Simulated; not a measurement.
**Single-point calculation of Cu**

System: Cu (P1, 4 atoms in the cell).
Method: DFT PBEsol, scalar-relativistic, plane waves, PAW, no spin polarisation.

The structure derives from a Materials Project entry. It belongs to a series of runs on one base structure; here: all atoms moved at random, sigma 0.05 A a component, cell strained at random, sigma 0.1. Figures and captions count atoms from 1; the log counts them from 0 in places.

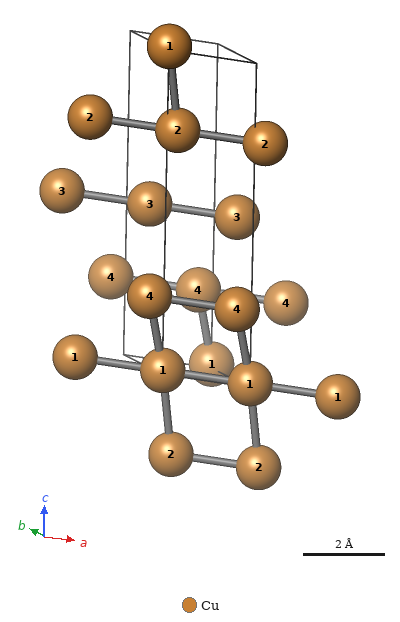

The structure (ball-and-stick view of the cell of the calculation, set on other vectors, seen slightly off an axis; bonded neighbours outside the cell are drawn too; atoms are numbered from 1 in the order of the input). An atom can appear more than once, as a periodic image. Near neighbours in the periodic cell (some may lie outside the picture): Cu has 4 Cu at 2.03 to 2.19 Å; Cu has 3 Cu at 2.03 to 2.19 Å; Cu has 2 Cu at 2.19 Å.

**The input**
```yaml
crystal:
  lattice:
    - [2.6053950021, -0.2470574127, 0.3657082662]
    - [-1.5166554966, 2.1228741624, -0.038592874]
    - [1.1952149462, 0.544415304, 8.5184573673]
  atoms:
    - { symbol: Cu, position: [0.0024175519, 0.0229913869, -0.0104401378] }
    - { symbol: Cu, position: [0.3503028395, 0.6827972401, 0.246117674] }
    - { symbol: Cu, position: [-0.0431726776, -0.0450069114, 0.5030492721] }
    - { symbol: Cu, position: [0.6904522862, 0.3392182843, 0.7612731917] }
basis:
  ecutwfc: 420
kpoints:
  mp_grid: { grid: [18, 18, 4] }
hamiltonian:
  xc: pbesol
scf:
  occupations: { method: gaussian, width: 0.15 }
output:
  forces: true
  stress: true
  eigenvalues: true
```

Command:
```bash
dft run input.yaml --threads 2 --pin off --max-ram 5120MiB --backend cpu --events-out ev --progress --plain --runs-dir out
```

**Log**
```
Engine: dft, x86_64-unknown-linux-gnu
Pseudopotentials: kind: paw
Pseudopotential: Cu, paw, valence charge 19, recommended cutoff 420 eV (normal), Cu.paw
Functional definition: PBEsol
  exchange = pbesol_x
  correlation = pbesol_c
Crystal: 4 atoms, lattice volume = 42.759 Å³
Basis set: ecut = 420 eV, 849 PW (Γ), exchange–correlation on 36×36×120 points (8 copies of the dense FFT grid, shifted against one another)
Bands: 46, of which v1, the nominal top of the filled ones, is band 38 counted from 1 (37 counted from 0)
Symmetry: 1 space group operations
Space group: P1 (ITA 1), of the structure as read, at distance tolerance 3.5e-5 Å
k-points: 652 of 1296 (time reversal used)
Non-local potential: Cu, projectors of the file, l = 0: 3, l = 1: 2, l = 2: 3, l = 3: 1
PAW form: soft (Blöchl's): semilocal exchange-correlation on the pseudo side does not see the compensation charge
PAW frozen core: Cu, regenerated for the run's functional, and the local potential with it (the file was generated under x = pbe(κ = 0.804, μ = 0.2195149727645171), c = pbe(β = 0.06672455060314922))
PAW one-centre angular grid: Cu, 590 points (default); XC on 64 Gauss nodes
Initial density: superposition of atomic densities (neutral atoms: chi_scale 0, normalization atom), corrected by the library's trained network
Initial wavefunctions: pseudopotential atomic-orbital guess
Functional: x = pbesol(κ = 0.804, μ = 0.12345679012345678), c = pbesol(β = 0.046)
SCF iter   1: F=—  HF=-26353.218091 eV  |F-HF|=—  |Δ(HF+E_count)|=         —  Δρ=2.00e-2  dr2=1.01e-1  ethr=1.77e-3  ⟨swp⟩=5.0  Hψ=94024  notcnv=0  defer=459
preconditioner: auto → Kerker (q_TF=auto, 3.003 Å⁻¹)  [metal: Δε(μ)=0.004 eV  Ē_g=11.456 eV  σ=0.150 eV  W_gap=0.02  n_scr=14 (ndim 8)  ℏωp=37.7 eV  f_vac=0.000  D(μ)=1.26/eV (n_scr^D=4)]
SCF iter   2: F=—  HF=-26353.198439 eV  |F-HF|=—  |Δ(HF+E_count)|=   1.97e-2  Δρ=2.57e-3  dr2=7.49e-3  ethr=1.33e-4  ⟨swp⟩=2.0  Hψ=51491  notcnv=0  defer=1370
SCF iter   3: F=—  HF=-26353.197291 eV  |F-HF|=—  |Δ(HF+E_count)|=   1.15e-3  Δρ=2.46e-3  dr2=5.43e-3  ethr=9.86e-6  ⟨swp⟩=1.0  Hψ=28494  notcnv=0  defer=1370
SCF iter   4: F=—  HF=-26353.196461 eV  |F-HF|=—  |Δ(HF+E_count)|=   8.30e-4  Δρ=4.42e-4  dr2=7.49e-4  ethr=7.15e-6  ⟨swp⟩=1.0  Hψ=28495  notcnv=0  defer=1370
SCF iter   5: F=—  HF=-26353.196424 eV  |F-HF|=—  |Δ(HF+E_count)|=   3.66e-5  Δρ=2.53e-4  dr2=5.48e-5  ethr=9.85e-7  ⟨swp⟩=1.1  Hψ=29227  notcnv=0  defer=1370
SCF iter   6: F=—  HF=-26353.196433 eV  |F-HF|=—  |Δ(HF+E_count)|=   8.27e-6  Δρ=2.44e-4  dr2=3.46e-5  ethr=7.22e-8  ⟨swp⟩=2.0  Hψ=46382  notcnv=0  defer=1370
SCF iter   7: F=—  HF=-26353.196429 eV  |F-HF|=—  |Δ(HF+E_count)|=   3.84e-6  Δρ=4.57e-5  dr2=7.25e-7  ethr=4.56e-8  ⟨swp⟩=2.5  Hψ=40644  notcnv=0  defer=1370
SCF iter   8: F=-26353.196429 eV  HF=-26353.196429 eV  |F-HF|=2.91e-8  |Δ(HF+E_count)|=   3.29e-8  Δρ=1.08e-5  dr2=5.61e-8  ethr=1.32e-10  ⟨swp⟩=7.7  Hψ=149244  notcnv=0
SCF 1 converged in 8 iterations: F = -26353.196429 eV  dr2 = 5.61e-8
  greatest PAW one-centre occupation: 1.000 electrons in one spin orbital (limit 2), on the Cu atom at site 3 (counted from 0), in its partial waves of l = 0
SCF converged after 8 iterations
Free energy (F): -26353.196429 eV
Harris-Foulkes:  -26353.196429 eV  (|F-HF|=2.91e-8)
Internal energy: -26353.182398 eV  (E = F + TS)
E sigma→0 (E₀):  -26353.189413 eV
Entropy (-TS):   -0.014031 eV (-3.508 meV/atom)
Fermi energy:    18.871815 eV
--- Per-component energies (eV) ---
  E_band       = -1299.854802
  E_kinetic    = 1209.832386
  E_local      = -15792.869790  (includes V_loc(G=0)·N_el)
  E_nonlocal   = 1569.905888
  E_hartree    = 6989.349835
  E_xc         = -360.469882
  E_vxc        = -467.388407  (∫ρ·V_xc dr)
  E_paw        = -6505.738390  (= ΣΔE_a)
  E_vpaw       = -1798.035234  (= ΣTr[D̂ρ^β])
  E_aug_tail   = 0.001022  (compensation charges beyond the density's cutoff)
  E_ewald      = -13464.018276
  E_core_change = 0.824809  (= ΣΔE_core)
  E_smearing   = -0.014031  (= −TS)
  E_closure    = -0.000000  (closes the sum)
  Σ components = -26353.196429   (vs F -26353.196429, Δ=0.00e0)
--- Forces (eV/Å), atoms counted from 1 ---
  atom   1  Cu    -1.29526351    -0.26528492     2.03661860
  atom   2  Cu    -0.78667250    -0.34262689     1.22653813
  atom   3  Cu    -0.11286336     0.03166406    -0.01131822
  atom   4  Cu     2.19479114     0.57624438    -3.25181001
  max |Σ_I F_I| component: 2.85e-5 eV/Å
--- Stress (GPa, compression-positive) ---
       14.273850      30.042056     -16.606361
       30.042055      39.903120       0.938357
      -16.606362       0.938358      31.479914
  P = ⅓ Tr σ = 28.5523 GPa (285.523 kbar)
--- Band table (eV; the first three rows and the last of 652) ---
  k-point 0: bands = ["-93.8326", "-93.7795", "-93.6329", "-93.6012", "-51.5760", "-51.2599", "-51.2208", "-51.2119", "-51.2011", "-51.1909", "-51.1471", "-51.0724", "-51.0677", "-51.0540", "-51.0471", "-51.0251", "8.6003", "10.7359", "10.9835", "13.1093", "14.1965", "14.4182", "14.5306", "14.6138", "14.6245", "15.0488", "15.4639", "15.9423", "16.2396", "16.4083", "16.4899", "16.5293", "16.6123", "16.6707", "16.7508", "16.9063", "16.9200", "17.0600", "17.1990", "17.3690", "22.9025", "31.2395", "32.0282", "35.1119", "36.5031", "37.3670"]
  k-point 1: bands = ["-93.8325", "-93.7795", "-93.6329", "-93.6012", "-51.5757", "-51.2633", "-51.2206", "-51.2120", "-51.2007", "-51.1909", "-51.1416", "-51.0733", "-51.0698", "-51.0541", "-51.0471", "-51.0251", "8.7392", "9.9546", "11.8408", "13.0067", "14.1976", "14.4283", "14.5287", "14.5808", "14.6956", "15.1141", "15.5255", "15.9020", "16.1737", "16.4244", "16.5005", "16.5206", "16.6350", "16.6742", "16.7296", "16.7804", "16.9116", "17.0091", "17.0833", "17.1742", "23.8247", "28.6570", "34.8121", "35.1675", "36.3663", "37.4965"]
  k-point 2: bands = ["-93.8325", "-93.7795", "-93.6328", "-93.6012", "-51.5754", "-51.2664", "-51.2206", "-51.2120", "-51.2003", "-51.1908", "-51.1358", "-51.0756", "-51.0708", "-51.0541", "-51.0472", "-51.0251", "9.0166", "9.4154", "12.5908", "12.6390", "14.1971", "14.4383", "14.5248", "14.5832", "14.7129", "15.3854", "15.6808", "15.7326", "15.9168", "16.2806", "16.4365", "16.5208", "16.5949", "16.6484", "16.6906", "16.8038", "16.9139", "16.9856", "17.0521", "17.1248", "25.5805", "26.3747", "35.2321", "36.2117", "37.5465", "37.6217"]
  k-point 651: bands = ["-93.8249", "-93.7744", "-93.6261", "-93.5955", "-51.5718", "-51.2979", "-51.2628", "-51.2434", "-51.2201", "-51.2054", "-51.1414", "-51.1343", "-51.1084", "-51.0730", "-51.0565", "-51.0362", "12.5510", "13.0201", "13.2462", "13.3531", "13.6825", "14.0685", "14.1594", "14.2649", "15.0925", "15.5143", "16.0338", "16.2645", "16.6631", "16.8031", "16.8859", "17.0448", "17.1070", "17.1233", "17.2614", "17.2841", "17.8916", "18.2833", "18.6633", "19.6542", "20.9598", "22.6050", "24.6017", "26.9233", "27.4242", "29.3967"]
```

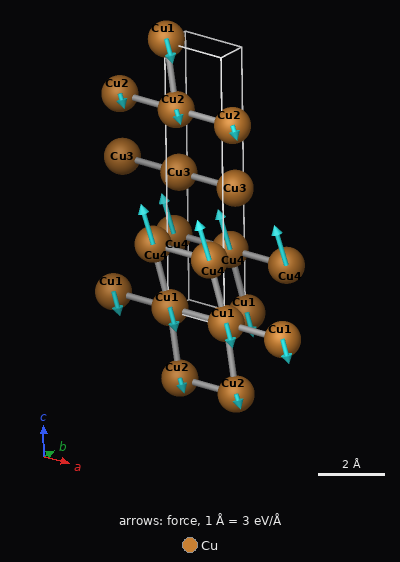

Forces on the atoms as teal arrows (ball-and-stick view of the cell of the calculation, set on other vectors, seen slightly off an axis; bonded neighbours outside the cell are drawn too; atoms are numbered from 1 in the order of the input); the smallest are left out. The largest act on Cu4 (3.97 eV/Å); Cu1 (2.43 eV/Å); Cu2 (1.50 eV/Å). The geometry is not a stationary point of this energy.

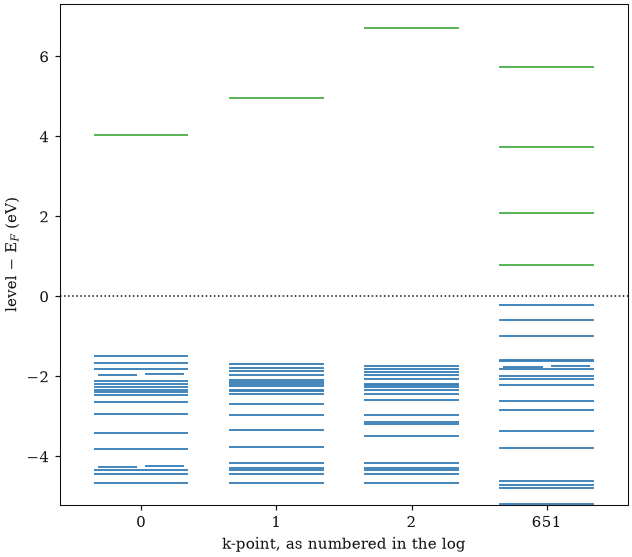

Kohn–Sham levels near the Fermi level (dotted) at the few k-points that the log prints; levels within 0.02 eV of each other stand side by side. The system is metallic on the full mesh.

**Key numbers**

```json
{"quantity": "outcome", "value": "converged"}
{"quantity": "space group (tolerance 0.01 Å)", "value": "P1 (1)"}
{"quantity": "electrons treated", "value": "76"}
{"quantity": "free energy", "value": "−26353.1964 eV"}
{"quantity": "Fermi energy", "value": "18.872 eV"}
{"quantity": "gap on the k-point mesh", "value": "none (metallic)"}
{"quantity": "pressure", "value": "28.55 GPa"}
{"quantity": "largest force (length of the vector)", "value": "3.965 eV/Å"}
{"quantity": "hardware", "value": "2 threads of AMD EPYC (Zen 3), 189 GiB of memory available, shared host"}
{"quantity": "wall time", "value": "2.1 min (CPU time 4 min)"}
{"quantity": "peak memory", "value": "1.1 GiB"}
```
